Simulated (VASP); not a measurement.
# GeAu2: a set of VASP runs

How do the results for GeAu2 move with the method? The steps: relaxation of the start cell, second relaxation, reference run and a single point (BLYP + SOC, through ASE), changed input. The cell is invented: other elements were put on sites of a known structure type. It may not be a known or stable phase. Left out of this account: 1 further run (bands with rSCAN + SOC: it ended without a result to show).

Method: PBE; plane waves and PAW (Ge_d, Au), in the first sound run; inputs show where later runs differ, in VASP 6.6.1.

The database entry behind the starting cell differs from later determinations by our own check (c about 0.5 % long), so it need not match the best structure at ambient conditions.

### 1. Starting point

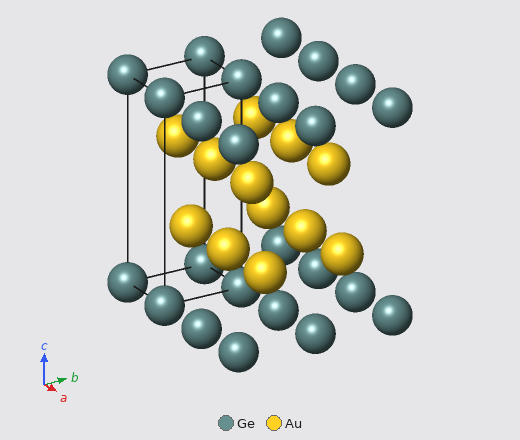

Start, viewed slightly off an axis; germanium teal, gold yellow. 3×2×1 cells are drawn. Some periodic images of atoms are drawn too.

### 2. Relaxation of the start cell

The start need not lie at this functional's minimum. ISIF = 3 frees volume, shape and positions, and EDIFFG sets the threshold on forces and stress at which the search stops. PBE, the usual starting point, adds the gradient of the density.

Contents of INCAR:

```
SYSTEM = GeAu2
PREC = Accurate
ENCUT = 410
EDIFF = 1E-06
NELM = 100
ISMEAR = -1
SIGMA = 0.05
LREAL = .FALSE.
ALGO = Normal
GGA = PE
LORBIT = 11
LWAVE = .FALSE.
LCHARG = .FALSE.
IBRION = 2
NSW = 60
ISIF = 3
EDIFFG = -0.01
```

Contents of POSCAR:

```
GeAu2
1.0
    3.1734252800      0.0000000000      0.0000000000
   -1.5867126400      2.7482669100      0.0000000000
    0.0000000000      0.0000000000      5.8020201400
Ge Au
1 2
Direct
    0.0000000000      0.0000000000      0.0000000000
    0.3333333300      0.6666666700      0.2500000000
    0.6666666700      0.3333333300      0.7500000000
```

Contents of KPOINTS:

```
Automatic mesh
0
Gamma
7 7 4
0 0 0
```

The projector-augmented-wave data sets are Ge_d and Au (PBE family, release 64).

On the command line:

```console
> mpirun -np 1 vasp_std
```

The log of the run:

```text
[banner, memory and clock lines left out]
running    1 mpi-ranks, on    1 nodes
 distrk:  each k-point on    1 cores,    1 groups
 distr:  one band on    1 cores,    1 groups

 POSCAR found type information on POSCAR GeAu
 POSCAR found :  2 types and       3 ions
 LDA part: xc-table for (Slater+PW92), standard interpolation
 POSCAR, INCAR and KPOINTS ok, starting setup
 FFT: planning ... GRIDC
 FFT: planning ... GRID_SOFT
 FFT: planning ... GRID
 WAVECAR not read
 entering main loop
       N       E                     dE             d eps       ncg     rms          rms(c)
DAV:   1     0.274364791648E+03    0.27436E+03   -0.16083E+04  1480   0.320E+03
DAV:   2     0.178692964136E+02   -0.25650E+03   -0.24760E+03  1304   0.684E+02
DAV:   3    -0.889986813783E+01   -0.26769E+02   -0.26559E+02  1370   0.132E+02
DAV:   4    -0.964943906788E+01   -0.74957E+00   -0.74884E+00  1400   0.231E+01
DAV:   5    -0.966542694194E+01   -0.15988E-01   -0.15987E-01  1440   0.363E+00    0.166E+01
DAV:   6    -0.828725456355E+01    0.13782E+01   -0.54100E+00  1596   0.223E+01    0.940E+00
DAV:   7    -0.822952432672E+01    0.57730E-01   -0.26205E-01  1394   0.570E+00    0.497E+00
DAV:   8    -0.820877267878E+01    0.20752E-01   -0.37813E-02  1674   0.301E+00    0.287E-01
DAV:   9    -0.820748236869E+01    0.12903E-02   -0.73323E-03  1654   0.164E+00    0.134E-01
DAV:  10    -0.820746862879E+01    0.13740E-04   -0.63436E-04  1578   0.256E-01    0.364E-02
DAV:  11    -0.820747247011E+01   -0.38413E-05   -0.24364E-05  1432   0.463E-02    0.148E-02
DAV:  12    -0.820747404639E+01   -0.15763E-05   -0.43102E-06  1252   0.395E-02    0.395E-03
DAV:  13    -0.820747369221E+01    0.35418E-06   -0.54017E-07   712   0.696E-03
   1 F= -.82074737E+01 E0= -.82028146E+01  d E =-.820747E+01
 curvature:   0.00 expect dE= 0.000E+00 dE for cont linesearch  0.000E+00
 trial: gam= 0.00000 g(F)=  0.304E+01 g(S)=  0.983E+01 ort = 0.000E+00 (trialstep = 0.100E+01)
 search vector abs. value=  0.129E+02
 bond charge predicted
       N       E                     dE             d eps       ncg     rms          rms(c)
DAV:   1    -0.124559857589E+03   -0.11635E+03   -0.48207E+03  1456   0.144E+03    0.129E+02
DAV:   2    -0.394001950413E+02    0.85160E+02   -0.23672E+02  1406   0.129E+02    0.447E+01
DAV:   3    -0.168221532738E+02    0.22578E+02   -0.36057E+01  1376   0.493E+01    0.452E+01
DAV:   4    -0.107924291754E+02    0.60297E+01   -0.54393E+00  1344   0.157E+01    0.229E+01
DAV:   5    -0.848959209420E+01    0.23028E+01   -0.45891E+00  1370   0.159E+01    0.359E+00
DAV:   6    -0.848878828763E+01    0.80381E-03   -0.20812E-01  1334   0.344E+00    0.182E+00
DAV:   7    -0.849046375304E+01   -0.16755E-02   -0.15822E-02  1378   0.838E-01    0.430E-01
DAV:   8    -0.849000318240E+01    0.46057E-03   -0.34015E-03  1322   0.504E-01    0.359E-01
DAV:   9    -0.848996689697E+01    0.36285E-04   -0.35857E-04  1352   0.136E-01    0.484E-02
DAV:  10    -0.848998988684E+01   -0.22990E-04   -0.72558E-05  1408   0.846E-02    0.646E-03
DAV:  11    -0.848998997809E+01   -0.91246E-07   -0.66900E-06  1312   0.289E-02
   2 F= -.84899900E+01 E0= -.84889657E+01  d E =-.282516E+00
[... from here on, the cycles between the ionic steps are left out ...]
   3 F= -.10260021E+02 E0= -.10254957E+02  d E =-.205255E+01
   4 F= -.10279740E+02 E0= -.10273914E+02  d E =-.207227E+01
   5 F= -.10285661E+02 E0= -.10278627E+02  d E =-.207819E+01
   6 F= -.10286161E+02 E0= -.10279370E+02  d E =-.207869E+01
   7 F= -.10389174E+02 E0= -.10381864E+02  d E =-.103013E+00
   8 F= -.10672630E+02 E0= -.10666640E+02  d E =-.386469E+00
   9 F= -.97503658E+01 E0= -.97448039E+01  d E =0.535795E+00
  10 F= -.10662549E+02 E0= -.10657327E+02  d E =-.376389E+00
  11 F= -.10624965E+02 E0= -.10620970E+02  d E =-.338804E+00
  12 F= -.10693641E+02 E0= -.10689355E+02  d E =-.407480E+00
  13 F= -.10748255E+02 E0= -.10743819E+02  d E =-.546141E-01
  14 F= -.10783145E+02 E0= -.10778455E+02  d E =-.895040E-01
  15 F= -.10783849E+02 E0= -.10779143E+02  d E =-.902081E-01
  16 F= -.10796212E+02 E0= -.10791422E+02  d E =-.123630E-01
  17 F= -.10799775E+02 E0= -.10795024E+02  d E =-.159262E-01
  18 F= -.10799768E+02 E0= -.10795020E+02  d E =-.159188E-01
  19 F= -.10800148E+02 E0= -.10795431E+02  d E =-.380606E-03
  20 F= -.10800993E+02 E0= -.10796364E+02  d E =-.122583E-02
  21 F= -.10801335E+02 E0= -.10796852E+02  d E =-.156771E-02
  22 F= -.10801422E+02 E0= -.10796898E+02  d E =-.165469E-02
  23 F= -.10801705E+02 E0= -.10797208E+02  d E =-.282379E-03
  24 F= -.10801805E+02 E0= -.10797325E+02  d E =-.382408E-03
  25 F= -.10801825E+02 E0= -.10797341E+02  d E =-.403167E-03
  26 F= -.10802059E+02 E0= -.10797592E+02  d E =-.233881E-03
 trial-energy change:   -0.000234  1 .order   -0.000244   -0.000299   -0.000189
 step:   2.2229(harm=  2.2229)  dis= 0.00195  next Energy=   -10.802230 (dE=-0.405E-03)
 bond charge predicted
       N       E                     dE             d eps       ncg     rms          rms(c)
DAV:   1    -0.108070145428E+02   -0.49557E-02   -0.25524E-01  1286   0.398E+00    0.434E-01
DAV:   2    -0.108037718511E+02    0.32427E-02   -0.41444E-03  1662   0.801E-01    0.251E-01
DAV:   3    -0.108022177039E+02    0.15541E-02   -0.13720E-03  1622   0.414E-01    0.559E-02
DAV:   4    -0.108021822397E+02    0.35464E-04   -0.14600E-04  1528   0.113E-01    0.299E-02
DAV:   5    -0.108021828949E+02   -0.65524E-06   -0.10704E-05  1388   0.304E-02    0.855E-03
DAV:   6    -0.108021829637E+02   -0.68816E-07   -0.35735E-07   730   0.887E-03
  27 F= -.10802183E+02 E0= -.10797675E+02  d E =-.357599E-03
 curvature:  -2.65 expect dE=-0.735E-04 dE for cont linesearch -0.536E-05
 trial: gam=-0.07713 g(F)=  0.607E-06 g(S)=  0.271E-04 ort =-0.419E-04 (trialstep = 0.110E+01)
 search vector abs. value=  0.393E-04
 reached required accuracy - stopping structural energy minimisation
```

Elapsed: 2.7 min, on 1 MPI rank of Intel Xeon 6975P-C (Granite Rapids), shared host; peak memory 0.18 GiB.

Lines that name or quote the potential files are left out of all logs, and their timing lines are given in words.

Parts of OUTCAR (step 2):

```text
ion  position               nearest neighbor table
   1  0.000  0.000  0.000-   2 2.34   3 2.34   3 2.34   2 2.34   3 2.34   2 2.34
   2  0.333  0.667  0.250-   1 2.34   1 2.34   1 2.34   3 3.43   3 3.43   3 3.43   3 3.43   3 3.43
                             3 3.43
   3  0.667  0.333  0.750-   1 2.34   1 2.34   1 2.34   2 3.43   2 3.43   2 3.43   2 3.43   2 3.43
                             2 3.43

  LATTYP: Found a hexagonal cell.
 ALAT       =     3.1734252800
 C/A-ratio  =     1.8283147161

 Subroutine GETGRP returns: Found 12 space group operations
 (whereof 12 operations were pure point group operations)

The static configuration has the point symmetry D_3d.

 Found     28 irreducible k-points:

   k-points           NKPTS =     28   k-points in BZ     NKDIM =     28   number of bands    NBANDS=     22

   dimension x,y,z NGX =    24 NGY =   24 NGZ =   40
   dimension x,y,z NGXF=    48 NGYF=   48 NGZF=   80

   ENCUT  =  410.0 eV  30.13 Ry    5.49 a.u.   5.24  5.24  9.58*2*pi/ulx,y,z

   NELECT =      36.0000    total number of electrons

 k-points in reciprocal lattice and weights: Automatic mesh
   0.00000000  0.00000000  0.00000000       0.005
   0.14285714  0.00000000  0.00000000       0.031
   0.28571429 -0.00000000  0.00000000       0.031
   0.42857143 -0.00000000  0.00000000       0.031
   0.14285714  0.14285714  0.00000000       0.031
   0.28571429  0.14285714  0.00000000       0.061
   0.42857143  0.14285714  0.00000000       0.031
   0.28571429  0.28571429  0.00000000       0.031
   0.00000000  0.00000000  0.25000000       0.010
[...]
0.42857143  0.14285714  0.50000000       0.031
   0.28571429  0.28571429  0.50000000       0.031

 average (electrostatic) potential at core
       1 -72.1102       2 -66.3376       3 -66.3376

 E-fermi :   7.3599

 k-point     1 :       0.0000    0.0000    0.0000
  band No.  band energies     occupation
    ...
     14       3.8022      2.00000
     15       3.9266      2.00000
     16       3.9430      2.00000
     17       4.0413      2.00000
     18       4.0413      2.00000
     19      12.4806      0.00000
     20      12.4806      0.00000
     21      15.7707      0.00000
     22      16.6236      0.00000

 k-point     2 :       0.1429    0.0000    0.0000
  band No.  band energies     occupation
    ...
     14       3.7194      2.00000
     15       3.7487      2.00000
     16       4.2108      2.00000
     17       4.3620      2.00000
     18       5.1169      2.00000
     19      10.3524      0.00000
     20      11.7539      0.00000
     21      14.8372      0.00000
     22      16.7265      0.00000

 k-point     3 :       0.2857   -0.0000    0.0000
  band No.  band energies     occupation
    ...
     14       3.8675      2.00000
     15       3.9318      2.00000
     16       4.3445      2.00000
     17       5.1381      2.00000
     18       6.3341      2.00000
     19       7.6914      0.00264
     20      10.4914      0.00000
     21      12.4251      0.00000
     22      14.1968      0.00000

  Total        0.0270881      0.0270881      0.0147133      0.0000000     -0.0000000      0.0000000
  in kB        0.7494120      0.7494120      0.4070548      0.0000000     -0.0000000      0.0000000
  external PRESSURE =       0.6352929 kB  Pullay stress =       0.0000000 kB

  energy-cutoff  :      410.00
  volume of cell :       57.91
      direct lattice vectors                 reciprocal lattice vectors
     3.417203451 -0.000000000  0.000000000     0.292636951  0.168954023  0.000000000
    -1.708601726  2.959384999  0.000000000     0.000000000  0.337908045  0.000000000
     0.000000000 -0.000000000  5.726598722    -0.000000000 -0.000000000  0.174623725

 POSITION                                       TOTAL-FORCE (eV/Angst)
 -----------------------------------------------------------------------------------
      0.00000      0.00000      0.00000        -0.000000      0.000000      0.000000
     -0.00000      1.97292      1.82811        -0.000000      0.000000     -0.002508
      1.70860      0.98646      3.89849         0.000000     -0.000000      0.002508
 -----------------------------------------------------------------------------------
    total drift:                               -0.000000      0.000000     -0.000000

  FREE ENERGIE OF THE ION-ELECTRON SYSTEM (eV)
  ---------------------------------------------------
  free  energy   TOTEN  =       -10.8021829637 eV

  energy  without entropy=      -10.7931675270  energy(sigma->0) =      -10.79767525

 reached required accuracy - stopping structural energy minimisation

 total charge
# of ion       s       p       d       tot
------------------------------------------
    1        1.215   0.941  10.045  12.201
    2        0.639   0.289   8.721   9.649
    3        0.639   0.289   8.721   9.649
--------------------------------------------------
tot          2.493   1.518  27.488  31.499

[... 3 further parts left out ...]
```

CONTCAR:

```
GeAu2
   1.00000000000000
     3.4172034511810518   -0.0000000000000001    0.0000000000000000
    -1.7086017255905259    2.9593849992422285    0.0000000000000000
     0.0000000000000000   -0.0000000000000000    5.7265987224442334
  Ge              Au
     1     2
Direct
     0.0000000000000000    0.0000000000000000    0.0000000000000000
     0.3333333300000021    0.6666666699999979    0.3192305372376453
     0.6666666699999979    0.3333333300000021    0.6807694627623546
```

The k-mesh is coarse for a metal. After so large a change of volume the plane waves of the start cell no longer fit, so the final stress carries a basis-set error. The run keeps the 12 symmetry operations of its start, so it cannot find a distortion of lower symmetry.

The steps of the relaxation (22 of 27):

```csv
step,energy less that of the first step (eV),largest force (eV/Å),pressure (GPa),volume (Å³)
1,0.0000,5.6175,45.18,50.60
2,-0.2825,0.8037,-12.29,94.04
3,-2.0525,0.5619,-4.45,66.97
5,-2.0782,0.9344,-1.62,64.23
6,-2.0787,0.8912,-1.84,64.52
7,-2.1817,0.9719,-1.63,62.93
8,-2.4652,0.9686,1.04,58.26
10,-2.4551,1.0733,3.12,57.13
11,-2.4175,0.1383,11.66,53.17
12,-2.4862,0.8895,5.56,55.61
13,-2.5408,0.5426,4.34,55.99
15,-2.5764,0.0709,3.00,56.65
16,-2.5887,0.0151,1.50,57.43
17,-2.5923,0.0820,0.19,58.16
18,-2.5923,0.0849,0.03,58.19
20,-2.5935,0.0305,-0.09,58.23
21,-2.5939,0.0509,-0.28,58.28
22,-2.5939,0.0232,-0.23,58.26
23,-2.5942,0.0287,-0.03,58.07
25,-2.5944,0.0312,0.16,57.97
26,-2.5946,0.0206,0.13,57.95
27,-2.5947,0.0025,0.06,57.91
```

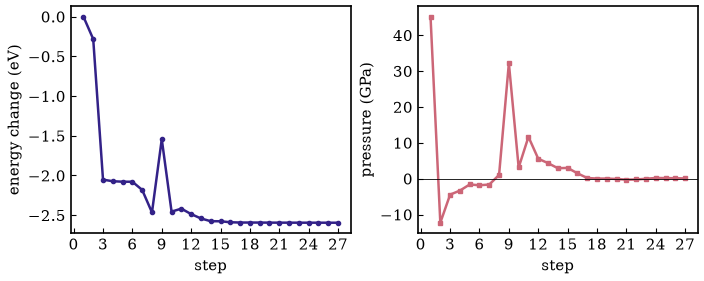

Energy and pressure along the relaxation.

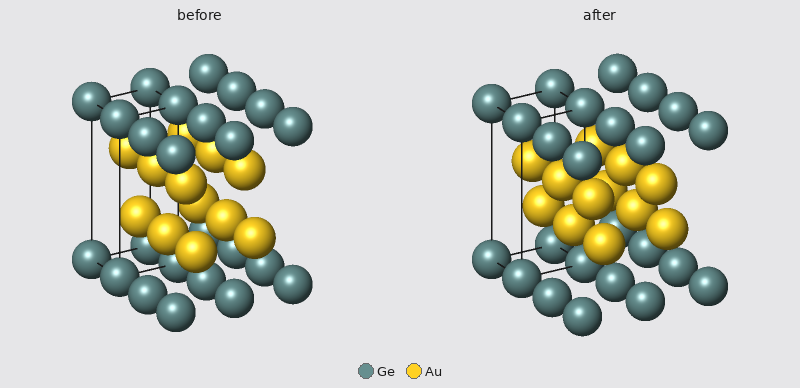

Before and after, at one scale.

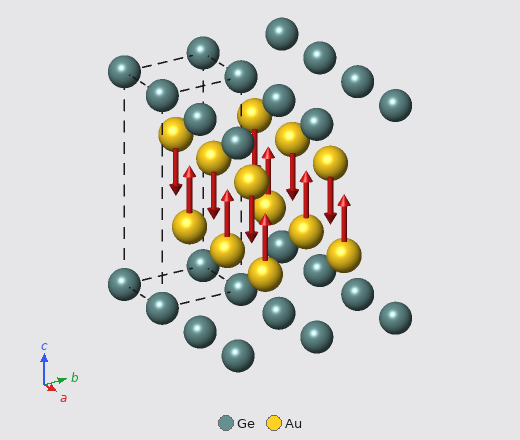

Displacements in the relaxation, exaggerated, measured against the changing cell; the longest in the cell stands for 0.40 Å. 3×2×1 cells are drawn. Some periodic images of atoms are drawn too.

```csv
"conventional cell, symmetrised",before,after,change
a (Å),3.173,3.417,+7.7 %
b (Å),3.173,3.417,+7.7 %
c (Å),5.802,5.727,-1.3 %
volume (Å³/atom),16.87,19.30,+14.4 %
```

The atoms that moved most (Å, as changes of fractional coordinates times the final cell):

```csv
atom,dx,dy,dz,length
Au2,0.000,0.000,0.396,0.396
Au3,0.000,0.000,-0.396,0.396
```

The relaxed structure:

```cif
data_structure
_symmetry_space_group_name_H-M 'P 1'
_symmetry_Int_Tables_number 1
_cell_length_a 3.4172
_cell_length_b 3.4172
_cell_length_c 5.7266
_cell_angle_alpha 90.000
_cell_angle_beta 90.000
_cell_angle_gamma 120.000
_cell_volume 57.91
loop_
_atom_site_label
_atom_site_type_symbol
_atom_site_fract_x
_atom_site_fract_y
_atom_site_fract_z
_atom_site_occupancy
Ge1 Ge 0.00000 0.00000 0.00000 1
Au2 Au 0.33333 0.66667 0.31923 1
Au3 Au 0.66667 0.33333 0.68077 1
```

This step gave:

- electrons: 36
- bands: 22
- irreducible k-points: 28
- symmetry operations: 12
- free energy (TOTEN): -10.80 eV
- energy at zero smearing: -10.80 eV
- Fermi energy: 7.360 eV
- pressure: 0.06353 GPa
- metallic: yes
- SCF cycles over all ionic steps: 201

It ends with a largest force of 0.003 eV/Å and a pressure of 0.06 GPa.

(Part 1 of 3 ends here.)

[Lines on the potential files, build, host, timing and source positions are cut from VASP's logs without a mark.]

[Logs are printed without paths, hosts, clocks, repeated set-up lines and the standing remarks that a program may print on its own settings, such as how far it seeks lower states.]

[Hosts, paths, dates, database ids (printed as entryN), source tags and the programs' standing remarks are cut or masked in the printed files.]

[A measured line is paired with the nearest computed mode of its activity, which favours agreement.]

[In band tables of VASP the shares of atoms and orbitals are scaled to a sum of 1 inside the atoms' spheres.]
